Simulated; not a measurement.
# ZnCu: one candidate of a structure search

The task: take a trial cell of ZnCu to zero force and stress.

Computed with an electronic-structure code (DFT PBE, scalar-relativistic, plane waves, PAW, unless a step's input says otherwise).

2 further runs of the same task are left out: 1 that didn't finish, 1 set aside as unsound or not needed.

### Step 1. The starting structure

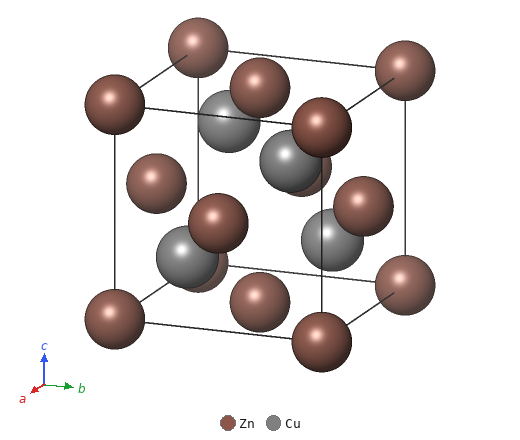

The starting structure, seen slightly off an axis (zinc brown, copper grey). Atoms on the faces are drawn again on the opposite ones. The cell drawn here is the conventional one.

As a file:

```
Zn Cu
1.0
     0.00000    2.63472    2.63472
     2.63472    0.00000    2.63472
     2.63472    2.63472    0.00000
Zn Cu
1 1
Cartesian
  0.0000 0.0000 0.0000
  1.3174 1.3174 1.3174
```

The cell is invented: species swapped into a database cell of MnTe (F-43m, No. 216), with Zn on the Mn sites and Cu on the Te sites. Lengths come from tabulated atomic sizes and are only a guess.

### Step 2. A first look at the guess

Contents of input.yaml:

```yaml
crystal:
  lattice:
    - [0.0, 2.63472119, 2.63472119]
    - [2.63472119, 0.0, 2.63472119]
    - [2.63472119, 2.63472119, 0.0]
  atoms:
    - { symbol: Zn, position: [0.0, 0.0, 0.0] }
    - { symbol: Cu, position: [0.25, 0.25, 0.25] }
basis:
  ecutwfc: 420
kpoints:
  mp_grid: { grid: [6, 6, 6] }
hamiltonian:
  xc: pbe
scf:
  occupations: { method: gaussian, width: 0.1 }
  lower_state_search: "off"
output:
  forces: true
  stress: true
  eigenvalues: true
```

On the command line:

```console
$ dft run input.yaml --threads 1 --pin off --max-ram 2048MiB --backend cpu --events-out ev --progress --plain --runs-dir out
```

The log of the run (excerpt; [...] marks lines left out):

```text
[...]
SCF converged after 7 iterations
Free energy (F): -9942.756033 eV
[...]
E sigma→0 (E₀):  -9942.753768 eV
Entropy (-TS):   -0.004530 eV (-2.265 meV/atom)
Fermi energy:    8.674590 eV
[...]
--- Forces (eV/Å), atoms counted from 1 ---
  atom   1  Zn     0.00000000    -0.00000000    -0.00000000
  atom   2  Cu    -0.00000000    -0.00000000     0.00000000
[...]
--- Stress (GPa, compression-positive) ---
        9.429673       0.000000       0.000000
       -0.000000       9.429673      -0.000000
        0.000000      -0.000000       9.429673
  P = ⅓ Tr σ = 9.4297 GPa (94.297 kbar)
--- Band table (eV; the first three rows and the last of 16) ---
  k-point 0: bands = ["-103.9364", "-61.3232", "-61.3232", "-61.3232", "0.8161", "1.5214", "1.5214", "1.5214", "1.6406", "1.6406", "5.6138", "5.6138", "5.6138", "6.1048", "6.1048", "17.0575", "17.0575", "17.0575", "18.1568", "18.1569"]
[...]
```

It took 1.4 s on 1 thread of Arm Neoverse V2, shared host; peak memory 0.36 GiB.

Read-out: pressure 9.4 GPa, largest force 0.00 eV/Å, gap on this mesh none (metal). A cheap, loose relaxation comes first.

### Step 3. Rough relaxation on the coarse mesh

Changes to input.yaml since step 2:

```diff
@@ -21 +21,6 @@
   eigenvalues: true
+relax:
+  adjacent_minimum: "off"
+  f_tol: 0.04
+  max_steps: 70
+  cell: { stress_tol: 0.4 }
```

On the command line:

```console
$ dft run input.yaml --threads 1 --pin off --max-ram 2048MiB --backend cpu --events-out ev --progress --plain --runs-dir out
```

The log of the run:

```text
Warning: RAYON_NUM_THREADS=1 ignored (pool sized by the plan → 1); use --threads N
Engine: dft, aarch64-unknown-linux-gnu
Pseudopotentials: kind: paw
Pseudopotential: Zn, paw, valence charge 12, recommended cutoff 420 eV (normal), Zn.paw
Pseudopotential: Cu, paw, valence charge 19, recommended cutoff 420 eV (normal), Cu.paw
Functional definition: PBE
  parameter kappa = 0.804
  parameter beta = 0.06672455060314922
  exchange = pbe_x(kappa = kappa, mu = beta*pi^2/3)
  correlation = pbe_c(beta = beta)
Crystal: 2 atoms, lattice volume = 36.579 Å³
Basis set: ecut = 420 eV, 725 PW (Γ), exchange–correlation on 50×50×50 points (8 copies of the dense FFT grid, shifted against one another)
Bands: 20, of which v1, the nominal top of the filled ones, is band 16 counted from 1 (15 counted from 0)
Symmetry: 24 space group operations
Space group: F-43m (ITA 216), of the structure as read, at distance tolerance 3.3e-5 Å
k-points: 16 of 216 (time reversal used)
Non-local potential: Zn, projectors of the file, l = 0: 2, l = 1: 2, l = 2: 3, l = 3: 1
Non-local potential: Cu, projectors of the file, l = 0: 3, l = 1: 2, l = 2: 3, l = 3: 1
PAW form: soft (Blöchl's): semilocal exchange-correlation on the pseudo side does not see the compensation charge
PAW one-centre angular grid: Zn, 590 points (default); XC on 64 Gauss nodes
PAW one-centre angular grid: Cu, 590 points (default); XC on 64 Gauss nodes
Initial density: superposition of atomic densities (neutral atoms: chi_scale 0, normalization atom), corrected by the library's trained network
Initial wavefunctions: pseudopotential atomic-orbital guess
Functional: x = pbe(κ = 0.804, μ = 0.2195149727645171), c = pbe(β = 0.06672455060314922)
SCF iter   1: F=—  HF=-9942.755834 eV  |F-HF|=—  |Δ(HF+E_count)|=         —  Δρ=3.21e-3  dr2=3.16e-3  ethr=1.77e-3  ⟨swp⟩=5.1  Hψ=1366  notcnv=0
preconditioner: auto → LDOS  [insulator: Δε(μ)=0.302 eV  Ē_g=10.872 eV  σ=0.100 eV  W_gap=0.79  n_scr=14 (ndim 8)  ℏωp=29.4 eV  f_vac=0.031  D(μ)=0.91/eV (n_scr^D=8)  ε∞_Penn≈8.3  β→1.0]
SCF iter   2: F=—  HF=-9942.758835 eV  |F-HF|=—  |Δ(HF+E_count)|=   3.00e-3  Δρ=8.15e-3  dr2=1.36e-2  ethr=1.02e-5  ⟨swp⟩=2.0  Hψ=726  notcnv=0
SCF iter   3: F=—  HF=-9942.756184 eV  |F-HF|=—  |Δ(HF+E_count)|=   2.65e-3  Δρ=1.41e-3  dr2=4.40e-4  ethr=1.02e-5  ⟨swp⟩=2.0  Hψ=594  notcnv=0  defer=1
SCF iter   4: F=—  HF=-9942.756040 eV  |F-HF|=—  |Δ(HF+E_count)|=   1.43e-4  Δρ=2.23e-4  dr2=1.06e-5  ethr=1.42e-6  ⟨swp⟩=2.5  Hψ=491  notcnv=0  defer=1
SCF iter   5: F=—  HF=-9942.756035 eV  |F-HF|=—  |Δ(HF+E_count)|=   5.69e-6  Δρ=1.56e-4  dr2=4.36e-6  ethr=3.43e-8  ⟨swp⟩=2.0  Hψ=495  notcnv=0  defer=1
SCF iter   6: F=—  HF=-9942.756033 eV  |F-HF|=—  |Δ(HF+E_count)|=   1.98e-6  Δρ=1.93e-5  dr2=1.52e-7  ethr=1.41e-8  ⟨swp⟩=2.0  Hψ=414  notcnv=0  defer=1
SCF iter   7: F=-9942.756033 eV  HF=-9942.756033 eV  |F-HF|=3.07e-9  |Δ(HF+E_count)|=   2.25e-9  Δρ=5.71e-6  dr2=6.59e-9  ethr=3.23e-10  ⟨swp⟩=5.5  Hψ=1200  notcnv=0
SCF 1 converged in 7 iterations: F = -9942.756033 eV  dr2 = 6.59e-9
relax step   1: F+E_penalty+E_count = -9942.75603265 eV  Δ(F+E_penalty+E_count) = +0.000e0 eV  max|allowed force component| = 2.683e-16 eV/Å  Δτ_max = 0.0000 Å  P = +9.430 GPa  Ω = 36.579 Å³  (7 SCF iters, dr2 threshold 1.00e-7 eV, accepted)
Crystal: 2 atoms, lattice volume = 38.801 Å³
Basis set: ecut = 420 eV, 749 PW (Γ), exchange–correlation on 50×50×50 points (8 copies of the dense FFT grid, shifted against one another)
Initial density: handed on by an earlier stage of this run
Initial wavefunctions: those handed on with the density
iter 1 solved again at ethr=1.58e-4 eV; its pass at ethr=3.10e-3 eV (dr2=4.89e-2 eV) is discarded
SCF iter   1: F=—  HF=-9942.862790 eV  |F-HF|=—  |Δ(HF+E_count)|=         —  Δρ=1.30e-2  dr2=4.97e-2  ethr=1.58e-4  ⟨swp⟩=1.4  Hψ=1733  notcnv=0
preconditioner: auto → LDOS  [insulator: Δε(μ)=0.250 eV  Ē_g=10.596 eV  σ=0.100 eV  W_gap=0.79  n_scr=14 (ndim 8)  ℏωp=28.6 eV  f_vac=0.049  D(μ)=0.94/eV (n_scr^D=8)  ε∞_Penn≈8.3  β→1.0]
SCF iter   2: F=—  HF=-9942.902363 eV  |F-HF|=—  |Δ(HF+E_count)|=   3.96e-2  Δρ=3.33e-2  dr2=2.43e-1  ethr=1.58e-4  ⟨swp⟩=2.1  Hψ=642  notcnv=0  recentre
SCF iter   3: F=—  HF=-9942.854062 eV  |F-HF|=—  |Δ(HF+E_count)|=   4.83e-2  Δρ=3.71e-3  dr2=4.47e-3  ethr=1.58e-4  ⟨swp⟩=2.0  Hψ=760  notcnv=0  defer=8
SCF iter   4: F=—  HF=-9942.853219 eV  |F-HF|=—  |Δ(HF+E_count)|=   8.44e-4  Δρ=6.23e-4  dr2=6.79e-5  ethr=1.44e-5  ⟨swp⟩=2.0  Hψ=384  notcnv=0  defer=8
SCF iter   5: F=—  HF=-9942.853288 eV  |F-HF|=—  |Δ(HF+E_count)|=   6.90e-5  Δρ=5.79e-4  dr2=7.73e-5  ethr=2.19e-7  ⟨swp⟩=2.0  Hψ=496  notcnv=0  defer=8
SCF iter   6: F=—  HF=-9942.853249 eV  |F-HF|=—  |Δ(HF+E_count)|=   3.86e-5  Δρ=6.26e-5  dr2=1.02e-6  ethr=2.19e-7  ⟨swp⟩=2.0  Hψ=468  notcnv=0  defer=8
SCF iter   7: F=-9942.853249 eV  HF=-9942.853249 eV  |F-HF|=1.68e-7  |Δ(HF+E_count)|=   2.12e-7  Δρ=2.26e-5  dr2=1.52e-7  ethr=6.45e-10  ⟨swp⟩=7.6  Hψ=1662  notcnv=0
SCF 2 converged in 7 iterations: F = -9942.853249 eV  dr2 = 1.52e-7
relax step   2: F+E_penalty+E_count = -9942.85324856 eV  Δ(F+E_penalty+E_count) = -9.722e-2 eV  max|allowed force component| = 1.989e-16 eV/Å  Δτ_max = 0.0000 Å  P = +4.985 GPa  Ω = 38.801 Å³  energy of the carried Pulay correction = -1.112e-3 eV  (7 SCF iters, dr2 threshold 2.00e-7 eV, accepted)
Crystal: 2 atoms, lattice volume = 41.634 Å³
Basis set: ecut = 420 eV, 869 PW (Γ), exchange–correlation on 50×50×50 points (8 copies of the dense FFT grid, shifted against one another)
iter 1 solved again at ethr=2.33e-4 eV; its pass at ethr=3.10e-3 eV (dr2=7.24e-2 eV) is discarded
SCF iter   1: F=—  HF=-9942.916596 eV  |F-HF|=—  |Δ(HF+E_count)|=         —  Δρ=1.53e-2  dr2=7.42e-2  ethr=2.33e-4  ⟨swp⟩=1.9  Hψ=1854  notcnv=0
preconditioner: auto → LDOS  [insulator: Δε(μ)=0.180 eV  Ē_g=10.239 eV  σ=0.100 eV  W_gap=0.73  n_scr=14 (ndim 8)  ℏωp=27.6 eV  f_vac=0.073  D(μ)=1.21/eV (n_scr^D=14)  ε∞_Penn≈8.3  β→1.0]
SCF iter   2: F=—  HF=-9942.962669 eV  |F-HF|=—  |Δ(HF+E_count)|=   4.61e-2  Δρ=3.57e-2  dr2=2.94e-1  ethr=2.33e-4  ⟨swp⟩=2.3  Hψ=645  notcnv=0  recentre
SCF iter   3: F=—  HF=-9942.903739 eV  |F-HF|=—  |Δ(HF+E_count)|=   5.89e-2  Δρ=4.68e-3  dr2=7.73e-3  ethr=2.33e-4  ⟨swp⟩=2.0  Hψ=750  notcnv=0  defer=8
SCF iter   4: F=—  HF=-9942.902379 eV  |F-HF|=—  |Δ(HF+E_count)|=   1.36e-3  Δρ=9.13e-4  dr2=1.72e-4  ethr=2.49e-5  ⟨swp⟩=2.0  Hψ=383  notcnv=0  defer=8
SCF iter   5: F=—  HF=-9942.902444 eV  |F-HF|=—  |Δ(HF+E_count)|=   6.50e-5  Δρ=5.47e-4  dr2=1.12e-4  ethr=5.56e-7  ⟨swp⟩=2.0  Hψ=503  notcnv=0  defer=8
SCF iter   6: F=—  HF=-9942.902415 eV  |F-HF|=—  |Δ(HF+E_count)|=   2.85e-5  Δρ=8.69e-5  dr2=1.49e-6  ethr=3.62e-7  ⟨swp⟩=2.0  Hψ=494  notcnv=0  defer=8
SCF iter   7: F=-9942.902414 eV  HF=-9942.902414 eV  |F-HF|=5.37e-8  |Δ(HF+E_count)|=   1.13e-6  Δρ=2.48e-5  dr2=1.49e-7  ethr=6.45e-10  ⟨swp⟩=8.0  Hψ=1743  notcnv=0
SCF 3 converged in 7 iterations: F = -9942.902414 eV  dr2 = 1.49e-7
relax step   3: F+E_penalty+E_count = -9942.90241428 eV  Δ(F+E_penalty+E_count) = -4.917e-2 eV  max|allowed force component| = 1.272e-16 eV/Å  Δτ_max = 0.0000 Å  P = +0.978 GPa  Ω = 41.634 Å³  energy of the carried Pulay correction = -2.439e-3 eV  (7 SCF iters, dr2 threshold 2.00e-7 eV, accepted)
Crystal: 2 atoms, lattice volume = 42.498 Å³
iter 1 solved again at ethr=1.98e-5 eV; its pass at ethr=3.10e-3 eV (dr2=6.13e-3 eV) is discarded
SCF iter   1: F=—  HF=-9942.905864 eV  |F-HF|=—  |Δ(HF+E_count)|=         —  Δρ=4.42e-3  dr2=6.32e-3  ethr=1.98e-5  ⟨swp⟩=2.0  Hψ=1791  notcnv=0
preconditioner: auto → LDOS  [insulator: Δε(μ)=0.161 eV  Ē_g=10.057 eV  σ=0.100 eV  W_gap=0.69  n_scr=14 (ndim 8)  ℏωp=27.3 eV  f_vac=0.076  D(μ)=1.35/eV (n_scr^D=14)  ε∞_Penn≈8.4  β→1.0]
SCF iter   2: F=—  HF=-9942.908952 eV  |F-HF|=—  |Δ(HF+E_count)|=   3.09e-3  Δρ=9.14e-3  dr2=1.92e-2  ethr=1.98e-5  ⟨swp⟩=2.0  Hψ=638  notcnv=0  recentre
SCF iter   3: F=—  HF=-9942.904811 eV  |F-HF|=—  |Δ(HF+E_count)|=   4.14e-3  Δρ=1.34e-3  dr2=6.39e-4  ethr=1.98e-5  ⟨swp⟩=2.0  Hψ=576  notcnv=0
SCF iter   4: F=—  HF=-9942.904693 eV  |F-HF|=—  |Δ(HF+E_count)|=   1.18e-4  Δρ=2.39e-4  dr2=1.38e-5  ethr=2.06e-6  ⟨swp⟩=1.4  Hψ=433  notcnv=0
SCF iter   5: F=—  HF=-9942.904697 eV  |F-HF|=—  |Δ(HF+E_count)|=   3.33e-6  Δρ=2.90e-4  dr2=2.53e-5  ethr=4.46e-8  ⟨swp⟩=2.9  Hψ=586  notcnv=0
SCF iter   6: F=—  HF=-9942.904686 eV  |F-HF|=—  |Δ(HF+E_count)|=   1.10e-5  Δρ=2.51e-5  dr2=1.32e-7  ethr=6.45e-10  ⟨swp⟩=6.2  Hψ=1941  notcnv=0
SCF iter   7: F=-9942.904685 eV  HF=-9942.904685 eV  |F-HF|=5.63e-8  |Δ(HF+E_count)|=   1.57e-7  Δρ=7.36e-6  dr2=1.07e-8  ethr=4.25e-10  ⟨swp⟩=5.9  Hψ=1475  notcnv=0
SCF 4 converged in 7 iterations: F = -9942.904685 eV  dr2 = 1.07e-8
relax step   4: F+E_penalty+E_count = -9942.90468541 eV  Δ(F+E_penalty+E_count) = -2.271e-3 eV  max|allowed force component| = 5.089e-17 eV/Å  Δτ_max = 0.0000 Å  P = +0.024 GPa  Ω = 42.498 Å³  energy of the carried Pulay correction = -2.824e-3 eV  (7 SCF iters, dr2 threshold 2.00e-7 eV, accepted)
Basis set: ecut = 420 eV, 869 PW (Γ), exchange–correlation on 54×54×54 points (8 copies of the dense FFT grid, shifted against one another)
Initial wavefunctions: pseudopotential atomic-orbital guess (no wavefunctions were taken with the density)
iter 1 solved again at ethr=2.81e-7 eV; its pass at ethr=3.10e-3 eV (dr2=8.72e-5 eV) is discarded
SCF iter   1: F=—  HF=-9942.888885 eV  |F-HF|=—  |Δ(HF+E_count)|=         —  Δρ=1.80e-3  dr2=6.68e-5  ethr=2.81e-7  ⟨swp⟩=3.1  Hψ=2247  notcnv=0
preconditioner: auto → LDOS  [insulator: Δε(μ)=0.158 eV  Ē_g=10.036 eV  σ=0.100 eV  W_gap=0.68  n_scr=14 (ndim 8)  ℏωp=27.3 eV  f_vac=0.085  D(μ)=1.38/eV (n_scr^D=14)  ε∞_Penn≈8.4  β→1.0]
SCF iter   2: F=—  HF=-9942.907840 eV  |F-HF|=—  |Δ(HF+E_count)|=   1.90e-2  Δρ=1.09e-3  dr2=3.41e-4  ethr=2.15e-7  ⟨swp⟩=2.0  Hψ=562  notcnv=0
SCF iter   3: F=—  HF=-9942.907790 eV  |F-HF|=—  |Δ(HF+E_count)|=   4.98e-5  Δρ=5.41e-4  dr2=5.96e-5  ethr=2.15e-7  ⟨swp⟩=2.0  Hψ=568  notcnv=0
SCF iter   4: F=—  HF=-9942.907777 eV  |F-HF|=—  |Δ(HF+E_count)|=   1.23e-5  Δρ=1.16e-4  dr2=6.53e-6  ethr=1.92e-7  ⟨swp⟩=3.0  Hψ=576  notcnv=0
SCF iter   5: F=—  HF=-9942.907781 eV  |F-HF|=—  |Δ(HF+E_count)|=   3.04e-6  Δρ=1.20e-4  dr2=4.72e-6  ethr=2.11e-8  ⟨swp⟩=2.0  Hψ=424  notcnv=0
SCF iter   6: F=—  HF=-9942.907776 eV  |F-HF|=—  |Δ(HF+E_count)|=   4.66e-6  Δρ=2.26e-5  dr2=1.98e-7  ethr=1.52e-8  ⟨swp⟩=2.2  Hψ=477  notcnv=0
SCF iter   7: F=—  HF=-9942.907771 eV  |F-HF|=—  |Δ(HF+E_count)|=   4.41e-6  Δρ=4.31e-6  dr2=4.73e-9  ethr=6.38e-10  ⟨swp⟩=2.0  Hψ=504  notcnv=0
SCF iter   8: F=-9942.907771 eV  HF=-9942.907771 eV  |F-HF|=2.36e-11  |Δ(HF+E_count)|=   1.49e-8  Δρ=6.61e-7  dr2=1.52e-10  ethr=4.13e-12  ⟨swp⟩=4.2  Hψ=1145  notcnv=0
SCF 5 converged in 8 iterations: F = -9942.907771 eV  dr2 = 1.52e-10
relax step   5: F+E_penalty+E_count = -9942.90777147 eV  Δ(F+E_penalty+E_count) = -3.086e-3 eV  max|allowed force component| = 6.708e-17 eV/Å  Δτ_max = 0.0000 Å  P = +0.087 GPa  Ω = 42.498 Å³  stress off target by 8.65e-2 GPa  SCF on the basis re-selected at this cell (its energy is not comparable with the rows above)  (8 SCF iters)
basis re-selected at this cell: Δ(F+E_penalty+E_count) = -3.086e-3 eV, ΔP = +0.063 GPa vs the last step (what re-selecting the basis moved, of the pressure what is left beyond the Pulay correction that the steps carried, after the strain that the cell walked since its last selection, with what the two solves' SCF thresholds leave and, on support functions, any second-order correction that the steps lacked; it is no measure of the basis error at this ecutwfc). The dense FFT grid was sized anew with the basis: this SCF ran on 27×27×27 points, the steps before it on 25×25×25, so part of this shift can come from that change (see relax.cell in the input reference). This SCF's stress stands 8.65e-2 GPa from its target on what of the cell is left free (relax.cell.stress_tol is 4.00e-1 GPa) and its largest allowed force component is 6.71e-17 eV/Å (relax.f_tol is 4.00e-2 eV/Å): within both
SCF converged after 8 iterations
Free energy (F): -9942.907771 eV
Harris-Foulkes:  -9942.907771 eV  (|F-HF|=2.36e-11)
Internal energy: -9942.901036 eV  (E = F + TS)
E sigma→0 (E₀):  -9942.904404 eV
Entropy (-TS):   -0.006736 eV (-3.368 meV/atom)
Fermi energy:    6.736012 eV
--- Per-component energies (eV) ---
  E_band       = -533.236407
  E_kinetic    = 429.842778
  E_local      = -7400.861015  (includes V_loc(G=0)·N_el)
  E_nonlocal   = 1004.559999
  E_hartree    = 3224.152264
  E_xc         = -224.519636
  E_vxc        = -164.266282  (∫ρ·V_xc dr)
  E_paw        = -3491.507133  (= ΣΔE_a)
  E_vpaw       = -850.815570  (= ΣTr[D̂ρ^β])
  E_aug_tail   = -0.000011  (compensation charges beyond the density's cutoff)
  E_ewald      = -3484.568282
  E_smearing   = -0.006736  (= −TS)
  E_closure    = -0.000000  (closes the sum)
  Σ components = -9942.907771   (vs F -9942.907771, Δ=0.00e0)
--- Forces (eV/Å), atoms counted from 1 ---
  atom   1  Zn     0.00000000    -0.00000000    -0.00000000
  atom   2  Cu     0.00000000     0.00000000     0.00000000
  max |Σ_I F_I| component: 3.24e-17 eV/Å
--- Stress (GPa, compression-positive) ---
        0.086512       0.000000       0.000000
        0.000000       0.086512      -0.000000
        0.000000      -0.000000       0.086512
  P = ⅓ Tr σ = 0.0865 GPa (0.865 kbar)
--- Band table (eV; the first three rows and the last of 16) ---
  k-point 0: bands = ["-105.4401", "-62.8269", "-62.8269", "-62.8269", "-0.1969", "-0.0330", "-0.0330", "-0.0330", "0.0673", "0.0673", "4.1613", "4.1613", "4.1613", "4.5426", "4.5426", "14.2973", "14.2973", "14.2973", "15.5400", "15.5400"]
  k-point 1: bands = ["-105.4401", "-62.8269", "-62.8269", "-62.8269", "-0.0859", "-0.0268", "-0.0268", "0.0747", "0.0747", "0.2442", "4.1207", "4.1959", "4.1959", "4.5338", "4.5338", "10.8913", "13.3011", "13.3011", "15.5853", "16.6103"]
  k-point 2: bands = ["-105.4401", "-62.8271", "-62.8269", "-62.8269", "-0.1079", "-0.0160", "-0.0160", "0.0916", "0.0916", "1.3505", "4.1027", "4.2416", "4.2416", "4.5436", "4.5436", "7.3277", "12.3749", "12.3749", "15.2796", "16.5304"]
  k-point 15: bands = ["-105.4400", "-62.8271", "-62.8270", "-62.8270", "-0.1045", "-0.0061", "-0.0027", "0.0627", "0.1415", "3.1430", "3.9544", "4.4119", "4.4554", "4.5897", "5.7790", "5.8052", "8.1121", "8.2553", "15.2424", "15.4025"]
--- Relaxed structure (4 steps of the walk, 4 accepted, 1 SCFs on fresh bases) ---
  F+E_penalty+E_count = -9942.90777147 eV   max|allowed force component| = 6.708e-17 eV/Å   (the final SCF, on the basis selected at the relaxed cell)
  cell:  # Å, volume = 42.4979 Å³
    - [-3.749017009873949e-33, 2.7697834956341563, 2.7697834956341563]
    - [2.7697834956341563, 3.819569609104762e-33, 2.7697834956341563]
    - [2.7697834956341563, 2.7697834956341563, 3.437416879615795e-33]
  atoms:
    - { symbol: Zn, position: [-5.573726693241751e-34, 5.756471830725088e-34, 2.6498044935083736e-34] }
    - { symbol: Cu, position: [0.25, 0.25, 0.25] }
```

Wall time 8.3 s (1 thread of Arm Neoverse V2, shared host); peak memory 0.39 GiB.

The steps of the relaxation:

| step | E - E(step 1) (eV/cell) | largest force component (eV/Å) | pressure (GPa) | volume (Å³) |
| --- | --- | --- | --- | --- |
| 1 | 0.0000 | 0.0000 | 9.43 | 36.58 |
| 2 | -0.0972 | 0.0000 | 4.99 | 38.80 |
| 3 | -0.1464 | 0.0000 | 0.98 | 41.63 |
| 4 | -0.1487 | 0.0000 | 0.02 | 42.50 |
| 5 | -0.1517 | 0.0000 | 0.09 | 42.50 |

Step 1 is the start. Step 5 repeats the geometry before it on a plane-wave basis chosen anew for that cell, so its energy need not be comparable with the rows above.

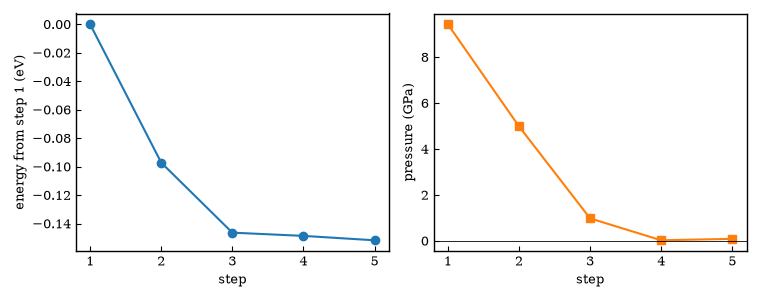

Energy and pressure along the relaxation.

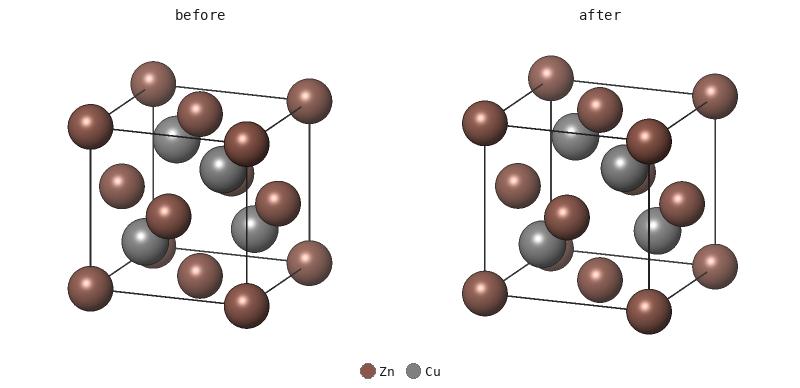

Before and after, at one scale.

Lengths and angles in the start's conventional setting:

|  | before | after | change |
| --- | --- | --- | --- |
| a (Å) | 5.269 | 5.540 | +5.1 % |
| b (Å) | 5.269 | 5.540 | +5.1 % |
| c (Å) | 5.269 | 5.540 | +5.1 % |
| volume (Å³/atom) | 18.29 | 21.25 | +16.2 % |
| shortest distance (Å) | 2.282 | 2.399 | +5.1 % |
| space group (0.01 Å) | F-43m | F-43m | same |

Forces and stress were held to the start's 24 operations: a distortion of lower symmetry was not tested.

(Continued in part 2 of 2.)
